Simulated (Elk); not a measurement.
# Density of states of SrTiO₃

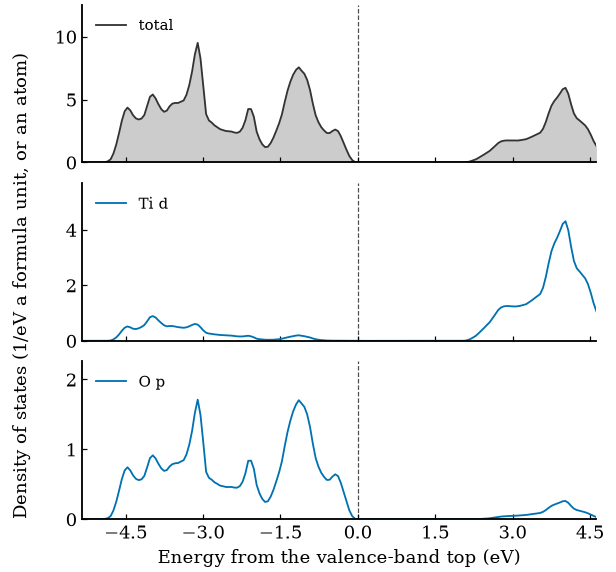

Tausonite (SrTiO₃) in the cubic space group Pm3̄m; a = 3.905 Å. A PBE+U calculation with U = 3 eV on Ti d in Elk (6 × 6 × 6 k-points). Zero is the top of the valence band.

On the mesh of the run the filled and the empty states are 2.12 eV apart. The filled states reach without a break from zero down to about −4.8 eV and hold 18 electrons a formula unit; taken together they are mostly O p (about 60 %). In the first eV above the gap the states are mostly Ti d (about 70 %). Gaps from PBE+U hang on the choice of U and are often still too small. The curves by orbital and the shares of the total count only what lies inside spheres round the atoms; the rest lies between them.

Measured cost: 62 s on 2 threads of AMD EPYC 7R43 (Zen 3), shared host (Elk, PBE+U, LAPW, SrTiO3, 5 atoms, k-mesh 6×6×6).
